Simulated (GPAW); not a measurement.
**Quasiparticle gap of BaO2 (Cmmm) in GPAW**

How does a plane-wave GW calculation on BaO2 (Cmmm) run from the first input to the gap?

Main program and level: GPAW 26.7.0; LDA and many-body steps on it, plane waves.

## 1. The structure

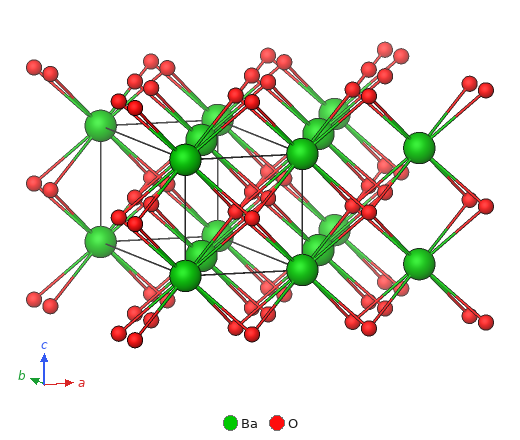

The starting structure, seen slightly off an axis (barium green, oxygen red). 2×1×1 cells are drawn. This picture shows the conventional cell, with its axes. Some periodic images of atoms are drawn too.

The cell and positions are those that the Materials Project relaxed with its own functionals (PBE, PBE+U or r2SCAN), kept fixed. Spin-orbit coupling is left out unless a step names it.

## 2. Ground state

This step: GPAW 26.7.0; DFT, LDA, plane waves, PAW.

The ground-state density comes first.

The input, run.py:

```python
import json
import numpy as np
from gpaw.mpi import world
from ase import Atoms
from gpaw import GPAW, PW, FermiDirac

atoms = Atoms(['Ba', 'O', 'O'],
    cell=[[1.9377000000, -3.9604690000, 0.0000000000],
      [1.9377000000, 3.9604690000, 0.0000000000],
      [0.0000000000, 0.0000000000, 3.6637400000]],
    scaled_positions=[[0.0000000000, 0.0000000000, 0.0000000000],
      [0.4038530000, 0.5961470000, 0.5000000000],
      [0.5961470000, 0.4038530000, 0.5000000000]],
    pbc=(True, True, True))
calc = GPAW(mode=PW(600),
    xc='LDA',
    kpts={'size': (8, 8, 6), 'gamma': True},
    occupations=FermiDirac(0.001),
    nbands=-7,
    convergence={'density': 1e-6, 'bands': -3},
    maxiter=100,
    txt='gs.txt')
atoms.calc = calc
res = {'energy': atoms.get_potential_energy()}
kpts = calc.get_ibz_k_points()
res['kpts'] = kpts
res['eigenvalues'] = [calc.get_eigenvalues(kpt=k) for k in range(len(kpts))]
res['n_electrons'] = calc.get_number_of_electrons()
calc.write('gs.gpw')

if world.rank == 0:
    with open('result.json', 'w') as f:
        json.dump(res, f, default=lambda x: x.tolist())
```

Started as:

```console
$ mpirun -n 4 gpaw python run.py
```

Numbers of over 12 decimals in the logs are rounded to 6 here.

The log of the run:

```text
__  _  _
 | _ |_)|_||  |
 |__||  | ||/\| - 26.7.0

Input parameters:
  mode=PW(ecut=600.0),
  convergence={'density': 1e-06, 'bands': -3},
  kpts=MonkhorstPack(size=(8, 8, 6), gamma=True),
  maxiter=100,
  nbands=-7,
  occupations=Occupations(name='fermi-dirac', width=0.001, fixmagmom=False),
  xc=XC(name='LDA')
  [... matrices ...]
Diagonalizing LCAO Hamiltonian
Converting LCAO to pw mode

             O
            O

        Ba

Atoms  # Å, Bohr magnetons
|   | symbol |        x |         y |        z |    initial magnetic moments |
| 0 |     Ba | 0.000000 |  0.000000 | 0.000000 | ( 0.0000,  0.0000,  0.0000) |
| 1 |      O | 1.937700 |  0.761574 | 1.831870 | ( 0.0000,  0.0000,  0.0000) |
| 2 |      O | 1.937700 | -0.761574 | 1.831870 | ( 0.0000,  0.0000,  0.0000) |

Unit cell  # Å
| periodic |        x |         y |        z |  lengths |     angles |
|      yes | 1.937700 | -3.960469 | 0.000000 | 4.409081 |  90.000000 |
|      yes | 1.937700 |  3.960469 | 0.000000 | 4.409081 |  90.000000 |
|      yes | 0.000000 |  0.000000 | 3.663740 | 3.663740 | 127.858670 |

Number of symmetries: 8
Symmetry operations  # r_c * U_cc + t_c -> r_c
|   | kind |            matrix            |
| 0 |  E   |  1, 0, 0,  0, 1, 0,  0, 0, 1 |
| 1 |  σ   |  1, 0, 0,  0, 1, 0,  0, 0,-1 |
| 2 |  σ   |  0, 1, 0,  1, 0, 0,  0, 0, 1 |
| 3 |  C2  |  0, 1, 0,  1, 0, 0,  0, 0,-1 |
| 4 |  σ   |  0,-1, 0, -1, 0, 0,  0, 0, 1 |
| 5 |  C2  |  0,-1, 0, -1, 0, 0,  0, 0,-1 |
| 6 |  C2  | -1, 0, 0,  0,-1, 0,  0, 0, 1 |
| 7 |  i   | -1, 0, 0,  0,-1, 0,  0, 0,-1 |

BZ-sampling:
  Number of BZ points: 384
  Number of IBZ points: 84

  Monkhorst-Pack size: [8, 8, 6]
  Monkhorst-Pack shift: [0.0625, 0.0625, 0.083333]

K-points  # in reciprocal-cell coordinates
|     |                                coordinates |     weight |
|   0 | (  0.00000000,   0.00000000,   0.00000000) | 0.00260417 |
|   1 | (  0.00000000,   0.00000000,   0.16666667) | 0.00520833 |
|   2 | (  0.00000000,   0.00000000,   0.33333333) | 0.00520833 |
|   3 | (  0.00000000,   0.00000000,   0.50000000) | 0.00260417 |
|   4 | (  0.12500000,  -0.12500000,   0.00000000) | 0.00520833 |
|   5 | (  0.12500000,  -0.12500000,   0.16666667) | 0.01041667 |
|   6 | (  0.12500000,  -0.12500000,   0.33333333) | 0.01041667 |
|   7 | (  0.12500000,  -0.12500000,   0.50000000) | 0.00520833 |
|   8 | (  0.12500000,   0.00000000,   0.00000000) | 0.01041667 |
|   9 | (  0.12500000,   0.00000000,   0.16666667) | 0.02083333 |
| ... |                                            |            |
|  83 | (  0.50000000,   0.50000000,   0.50000000) | 0.00260417 |

Plane wave coefficients: 1896
Cutoff: 600.0 eV

Spin-components: 1 (collinear spins)
Bands:           18
Projectors:      16
Spin-degeneracy: 2
Datatype:        complex128

  Storage: CPU
  Wave functions: 45_747_072 bytes (11_436_768 per core)
  Projectors: 58_454_592 bytes (14_613_648 per core)
  [... matrices ...]
Parallelization:
  kpt:    4
  domain: 1
  band:   1

Density:
  Valence electrons: 22.0
  Components: 1
  Grid points: [25 25 21]
  Charge: 0.0  # |e|

Potential:
  Grid points: [25 25 21]

species:
  Ba:
    name:    Barium
    Z:       56.0
    valence: 10
    core:    46
    charge:  0.0  # [|e|]
    compensation charges:
      type: gauss
      rc: 0.37  # [Å]
      lmax: 2
    cutoffs:
      filter: 2.06  # [Å]
      core: 2.33  # [Å]
    projectors
    | kind |    occ | energy [eV] | rcut [Å] |
    |   5s |  2.000 |     -33.774 |    1.164 |
    |   6s |  2.000 |      -3.346 |    1.164 |
    |   5p |  6.000 |     -18.813 |    1.164 |
    |    p |        |       0.000 |    1.164 |
    |    d |        |       0.000 |    1.164 |
    |    d |        |      27.211 |    1.164 |

    Using partial waves for Ba as LCAO basis

  O:
    name:    Oxygen
    Z:       8.0
    valence: 6
    core:    2
    charge:  0.0  # [|e|]
    compensation charges:
      type: gauss
      rc: 0.21  # [Å]
      lmax: 2
    cutoffs:
      filter: 1.17  # [Å]
      core: 0.83  # [Å]
    projectors
    | kind |    occ | energy [eV] | rcut [Å] |
    |   2s |  2.000 |     -23.752 |    0.688 |
    |   2p |  4.000 |      -9.195 |    0.598 |
    |    s |        |       3.459 |    0.688 |
    |    p |        |      18.016 |    0.598 |
    |    d |        |       0.000 |    0.619 |

    Using partial waves for O as LCAO basis

Reference energy: -225163.589689  # eV

eigensolver:
  PPCG
  Converge bands: -3
  niter=2

density mixing:
  MSR1-Mixer
  Pratt-step length: 0.05
  Maximum mixing coefficient: 0.75
  Old densities: 10
  SVD Regularization: 0.005
  Good broyden scale: 1.0
  Trust region scale: 1.0
  Backstep threshold: 4.0
  History deletion threshold: 6.0
  Fourier metric: weight=20.0, sigma=0.015

occupation numbers:
  Fermi-Dirac:
    width: 0.0010  # eV

poisson solver:
  ecut: 4800.0  # eV

xc functional:
  name: None

Initialization done in: 1.798 s

convergence criteria:
- Maximum integral of absolute [dens]ity change: 1e-06 electrons / valence electron
- Maximum [total energy] change in last 3 cyles: 0.0005 eV / valence electron
- Maximum integral of absolute [eigenst]ate change: 4e-08 eV^2 / valence electron
maximum number of iterations: 100

SCF iterations
|iter     |     time |      energy | eigst |  dens |
|iter:   1|  |  -20.482723 | +2.00 |       |
|iter:   2|  |  -20.240825 | +0.18 | -0.98 |
|iter:   3|  |  -19.277792 | -0.88 | -1.02 |
|iter:   4|  |  -19.229977 | -2.15 | -1.54 |
|iter:   5|  |  -19.223634 | -2.36 | -1.99 |
|iter:   6|  |  -19.223529c| -4.25 | -2.73 |
|iter:   7|  |  -19.223531c| -4.58 | -3.26 |
|iter:   8|  |  -19.223530c| -5.91 | -3.95 |
|iter:   9|  |  -19.223530c| -6.41 | -4.61 |
|iter:  10|  |  -19.223530c| -6.87 | -5.52 |
|iter:  11|  |  -19.223530c| -3.93 | -6.29c|
|iter:  12|  |  -19.223530c| -4.26 | -6.75c|
|iter:  13|  |  -19.223530c| -4.93 | -7.56c|
|iter:  14|  |  -19.223530c| -5.17 | -7.90c|
|iter:  15|  |  -19.223530c| -5.69 | -8.50c|
|iter:  16|  |  -19.223530c| -6.01 | -8.86c|
|iter:  17|  |  -19.223530c| -6.71 | -9.43c|
|iter:  18|  |  -19.223530c| -7.46c| -9.81c|

Converged in 18 steps
SCF loop duration: 24.976 s (1.388 s/step)
Energy contributions relative to reference atoms: (reference = -225163.589689)
  [... matrices ...]
Energy contributions:
  Kinetic:          11.528807
  Coulomb:         -10.500846
  Zero:              0.272700
  External:          0.000000
  Xc:              -20.524192
  Entropy:          -0.000000
  Spinorbit:         0.000000
  ----------------------------
  Free energy:     -19.223530
  Extrapolated:    -19.223530

dipole moment: (-23.369974, 0.000000, -22.093593)  # |e|*Ang

Fermi level: 5.991
Eigenvalues  # (at kpt = [0.000, 0.000, 0.000])
| band index |      eig [eV] | occ [0-2] |
|          0 |       -20.932 |     2.000 |
|        ... |               |           |
|          3 |        -5.789 |     2.000 |
|          4 |        -5.613 |     2.000 |
|          5 |        -5.570 |     2.000 |
|          6 |        -0.126 |     2.000 |
|          7 |         2.365 |     2.000 |
|          8 |         2.580 |     2.000 |
|          9 |         4.626 |     2.000 |
|         10 |         5.408 |     2.000 |
|         11 |         7.746 |     0.000 |
|         12 |         9.043 |     0.000 |
|         13 |        10.175 |     0.000 |
|         14 |        11.004 |     0.000 |
|         15 |        12.465 |     0.000 |
|         16 |        13.309 |     0.000 |
|         17 |        13.900 |     0.000 |

Gap: 2.181 eV
Transition (v -> c):
  (s=0, k=83, n=10, [0.50, 0.50, 0.50]) -> (s=0, k=0, n=11, [0.00, 0.00, 0.00])
Direct/indirect transitions are different
Direct gap: 2.338 eV
Transition at: (s=0, k=0, n=10, [0.00, 0.00, 0.00])
# Writing to gs.gpw (mode='')
  [... matrices ...]
```

It took 29 s on 4 MPI ranks of Arm Neoverse N1, shared host; peak memory 0.7 GiB; 1.9 min of CPU time.

This step gave:

| Item | Value |
| --- | --- |
| total energy | -19.22 eV |
| gap | 2.181 eV |
| k of the valence top | 0.5, 0.5, 0.5 |
| k of the conduction bottom | 0, 0, 0 |
| least direct gap | 2.338 eV |

The gap is indirect, with the least direct gap 0.16 eV higher.

## 3. Empty states on the mesh, 4×4×4 mesh, 268 bands

The sums over transitions need many empty states on a uniform mesh; this step solves for them.

The input, run.py:

```python
import json
import numpy as np
from gpaw.mpi import world
from gpaw import GPAW

calc = GPAW('gs.gpw').fixed_density(kpts={'size': (4, 4, 4), 'gamma': True},
    parallel={'domain': 1, 'band': 1},
    txt='nscf.txt')
calc.diagonalize_full_hamiltonian(nbands=268)
calc.write('full.gpw', mode='all')
res = {}
kpts = calc.get_ibz_k_points()
res['kpts'] = kpts
res['eigenvalues'] = [calc.get_eigenvalues(kpt=k) for k in range(len(kpts))]
res['n_electrons'] = calc.get_number_of_electrons()

if world.rank == 0:
    with open('result.json', 'w') as f:
        json.dump(res, f, default=lambda x: x.tolist())
```

Started as:

```console
$ mpirun -n 4 gpaw python run.py
```

The log of the run:

```text
Diagonalizing LCAO Hamiltonian
Converting LCAO to pw mode
convergence criteria:
- Maximum integral of absolute [eigenst]ate change: 4e-08 eV^2 / valence electron
maximum number of iterations: 100

SCF iterations
|iter     |     time |      energy | eigst |  dens |
|iter:   1|  |             | +2.00 |       |
|iter:   2|  |             | +0.30 |       |
|iter:   3|  |             | -1.21 |       |
[...]
|iter:  31|  |             | -7.14 |       |
|iter:  32|  |             | -7.35 |       |
|iter:  33|  |             | -7.40c|       |
SCF steps: 33
  __  _  _
 | _ |_)|_||  |
 |__||  | ||/\| - 26.7.0

Input parameters:
  mode=PW(ecut=600.0),
  convergence={'density': 1e-06, 'bands': -3},
  gpts=array([25, 25, 21]),
  kpts=MonkhorstPack(size=(4, 4, 4), gamma=True),
  maxiter=100,
  nbands=18,
  occupations=Occupations(name='fermi-dirac', width=0.001, fixmagmom=False),
  parallel={'domain': 1, 'band': 1},
  xc=XC(name='LDA')
Matrix size: 1891x1891
# Writing to full.gpw (mode='all')
  [... matrices ...]

timing:  # [seconds]
  Total: 65.007  # ━━━━━━━━━━━━━━━━━━━━━━━━━━━━━━━━━━━━━━━━━━━━━━━━━━━━━━━━━━
```

The job ended after 79 s (4 MPI ranks; peak memory 2 GiB).

This step gave:

```
gap                                                           : 2.181 eV
k of the valence top                                          : 0.5, 0.5, 0.5
k of the conduction bottom                                    : 0, 0, 0
least direct gap                                              : 2.338 eV
k points computed                                             : 21
lowest point of the top converged band, above the valence top : 146.6673 eV
```

On this mesh the gap is 2.181 eV.

## 4. Screening and self-energy, 4×4×4 mesh, 120 bands, screening to 96 eV

Now the one-shot GW correction: screening in the RPA, then the self-energy of the levels asked for.

This step: G0W0 on LDA, plane waves, PAW.

The input, run.py:

```python
import json
import numpy as np
from gpaw.mpi import world
from gpaw.response.g0w0 import G0W0

gw = G0W0('full.gpw',
    filename='gw',
    kpts=[0, 20],
    bands=(9, 13),
    ecut=96,
    nbands=120,
    integrate_gamma='WS',
    ppa=True)
gw.calculate()
res = {mode: {k: v for k, v in r.items() if k != 'sigma_eskwn'}
       for mode, r in gw.all_results.items()}

if world.rank == 0:
    with open('result.json', 'w') as f:
        json.dump(res, f, default=lambda x: x.tolist())
```

Started as:

```console
$ mpirun -n 4 gpaw python run.py
```

The log of the run:

```text
Using integrator: PointIntegrator
FrequencyGridDescriptor(from 0.000+0.000j to 0.000+27.211j eV, 2 points)
Nonperiodic BCs:  [False False False]
Using integrator: PointIntegrator
FrequencyGridDescriptor(from 0.000+0.000j to 0.000+27.211j eV, 2 points)
Nonperiodic BCs:  [False False False]
  ___  _ _ _
 |   || | | |
 | | || | | |
 |__ ||_____|
 |___|

BZ k-points: Symmetries present (total): 8

  [... matrices ...]
64 k-points: 4 x 4 x 4 Monkhorst-Pack grid + [1/8,1/8,1/8]
21 k-points in the irreducible part of the Brillouin zone
       k-points in crystal coordinates                weights
   0:     0.00000000    0.00000000    0.00000000          1/64
   1:     0.00000000    0.00000000    0.25000000          2/64
   2:     0.00000000    0.00000000    0.50000000          1/64
   3:     0.25000000   -0.25000000    0.00000000          2/64
   4:     0.25000000   -0.25000000    0.25000000          4/64
   5:     0.25000000   -0.25000000    0.50000000          2/64
   6:     0.25000000    0.00000000    0.00000000          4/64
   7:     0.25000000    0.00000000    0.25000000          8/64
   8:     0.25000000    0.00000000    0.50000000          4/64
   9:     0.25000000    0.25000000    0.00000000          2/64
          ...
  20:     0.50000000    0.50000000    0.50000000          1/64

Distributing spins, k-points and bands (1 x 2 x 4) over 4 processes
Number of blocks: 1

Quasi particle states:
k-points (IBZ indices): [0, 20]
Band range: (9, 13)
  [... matrices ...]
Computational parameters:
Plane wave cut-off: 96 eV
Number of bands: 120
Coulomb cutoff: None
Broadening: 0.1 eV

fxc modes: GW
Kernel: RPA
Using Godby-Needs plasmon-pole approximation:
  Fitting energy: i*E0, E0 = 1.000 Hartree
Summing all q:

Calculating screened Coulomb potential
No Coulomb truncation
FrequencyGridDescriptor(from 0.000+0.000j to 0.000+27.211j eV, 2 points)
Removing empty qpoint cache files...

Calculating chi0 body with:
    Ground state adapter containing:
    Number of spins: 1
    Number of kpoints: 64
    Number of irreducible kpoints: 21
    Number of completely occupied states: 11
    Number of partially occupied states: 11
    Occupied states memory: 2.202988 M / cpu

    Linear response parametrization:
    q_c: [0.0, 0.0, 0.0]
    Number of frequency points: 2
    Planewave cutoff: 96.0
    Number of bands: 120
    Number of planewaves: 125
    Broadening (eta): 1e-06
    comm.size: 4
    kncomm.size: 4
    blockcomm.size: 1

    Memory estimate of potentially large arrays:
        chi0_wGG: 0.476837 M / cpu
Integrating chi0 body.

Symmetries of q_c:
    Direct symmetries (Uq -> q): 8
    Indirect symmetries (TUq -> q): 0
In total 8 allowed symmetries.

  [... matrices ...]
21 groups of equivalent kpoints. 67.1875% reduction.

Integral kind: response function
Integrating chi0 head and wings.

Symmetries of q_c:
    Direct symmetries (Uq -> q): 8
    Indirect symmetries (TUq -> q): 0
In total 8 allowed symmetries.

  [... matrices ...]
21 groups of equivalent kpoints. 67.1875% reduction.

Integral kind: response function wings

Calculating chi0 body with:
    Ground state adapter containing:
    Number of spins: 1
    Number of kpoints: 64
    Number of irreducible kpoints: 21
    Number of completely occupied states: 11
    Number of partially occupied states: 11
    Occupied states memory: 2.202988 M / cpu

[... the further q-points ...]

Results:
f:      Occupation numbers
eps:     KS-eigenvalues [eV]
vxc:     KS vxc [eV]
exx:     Exact exchange [eV]
sigma:   Self-energies [eV]
dsigma:  Self-energy derivatives
Z:       Renormalization factors
qp:      QP-energies [eV]

k-point 0 (0): (0.000, 0.000, 0.000)                GW
band       f     eps     vxc     exx   sigma  dsigma       Z      qp
                                                                   GW
   9   1.000   4.626 -18.912 -24.420   4.505  -0.301   0.769   3.855
  10   1.000   5.408 -20.695 -26.125   4.638  -0.303   0.768   4.800
  11   0.000   7.746 -10.736  -5.604  -3.702  -0.168   0.856   8.970
  12   0.000   9.043 -11.786  -6.547  -3.754  -0.184   0.845  10.297

k-point 1 (20): (0.500, 0.500, 0.500)                GW
band       f     eps     vxc     exx   sigma  dsigma       Z      qp
                                                                   GW
   9   1.000   4.989 -19.695 -25.019   4.399  -0.293   0.773   4.274
  10   1.000   5.565 -20.994 -26.430   4.687  -0.302   0.768   4.989
  11   0.000   8.053 -15.455  -9.805  -3.742  -0.225   0.817   9.612
  12   0.000  11.078 -17.673 -10.655  -4.448  -0.263   0.792  13.112
```

Elapsed: 2.1 min, on 4 MPI ranks; peak memory 1.4 GiB.

Numbers from this step:

```
G0W0 gap on the points computed              : 3.981 eV
least direct G0W0 gap on the computed points : 4.169 eV
Z at the valence top                         : 0.7681
Z at the conduction bottom                   : 0.8558
starting gap on the mesh                     : 2.181 eV
k of the valence top                         : 0.5, 0.5, 0.5
k of the conduction bottom                   : 0, 0, 0
```

The gap on the mesh goes from 2.18 eV to 3.98 eV, a correction of +1.80 eV.

Limits: finite bands, cutoff and mesh; no spin-orbit coupling; coarse k mesh. v1 is the top filled band, c1 the lowest empty one. Levels before and after the correction, in eV, zero at the valence-band top of each column:

```csv
,conduction bottom,valence top
Kohn-Sham,2.18,0.00
G0W0,3.98,0.00
```

```csv
,level,energy (eV)
Kohn-Sham,Γ v2,-0.939
Kohn-Sham,Γ v1,-0.157
Kohn-Sham,Γ c1,2.181
Kohn-Sham,Γ c2,3.479
Kohn-Sham,(0.5 0.5 0.5) v2,-0.575
Kohn-Sham,(0.5 0.5 0.5) v1,0.000
Kohn-Sham,(0.5 0.5 0.5) c1,2.489
Kohn-Sham,(0.5 0.5 0.5) c2,5.513
G0W0,Γ v2,-1.133
G0W0,Γ v1,-0.188
G0W0,Γ c1,3.981
G0W0,Γ c2,5.308
G0W0,(0.5 0.5 0.5) v2,-0.715
G0W0,(0.5 0.5 0.5) v1,0.000
G0W0,(0.5 0.5 0.5) c1,4.623
G0W0,(0.5 0.5 0.5) c2,8.123
```

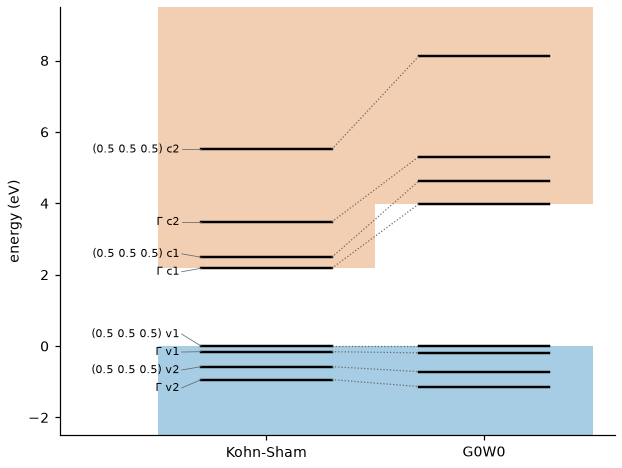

Levels before and after the correction. Shaded: valence and conduction bands.

## 5. Where the time went

Times are wall times on 4 MPI ranks of Arm Neoverse N1, shared host, good to a factor of about two.

```csv
step,time,share,memory (GiB)
ground state,29 s,13 %,0.7
empty states on the mesh,79 s,34 %,2.0
screening and self-energy,2.1 min,53 %,1.4
```

## 6. Outcome

```json
{
 "LDA gap": "2.18 eV, indirect",
 "G0W0 gap on the mesh": "3.98 eV",
 "GW settings": "4×4×4 mesh, 120 bands, screening to 96 eV, Godby-Needs plasmon pole",
 "known limits": "not at the basis limit; no spin-orbit coupling; coarse k mesh"
}
```

In words: G0W0 moves the gap on the mesh from 2.18 eV to 3.98 eV (+1.80 eV), with Z of 0.77 and 0.86 at the edges. Only 2 of the mesh's irreducible points were corrected, so a valley elsewhere could overtake. The dearest step here is «screening and self-energy». Bands and cutoff are finite, so the gap is not at the basis limit. The miss can reach some tenths of an eV and take either sign; the mesh is an error of its own. These stock PAW sets were not made for GW. In the G0W0 run levels were corrected at 2 k points alone, so a gap called «on the mesh» is the least over those, and an edge elsewhere would be missed. The 4×4×4 mesh is coarse for this cell, which bears on the long-range parts of exchange and screening. The many-body steps are scalar-relativistic: spin-orbit coupling is not in them.

[Paths, hosts, dates, memory and timing lines, banners, echoed tables and standing remarks are left out of the program output.]

[Logs are printed without paths, hosts, clocks, repeated set-up lines and the standing remarks that a program may print on its own settings, such as how far it seeks lower states.]

[Runs of the session that timed out or met a known fault of the program may be left out.]

[Hosts, paths, dates, database ids (printed as entryN), source tags and the programs' standing remarks are cut or masked in the printed files.]
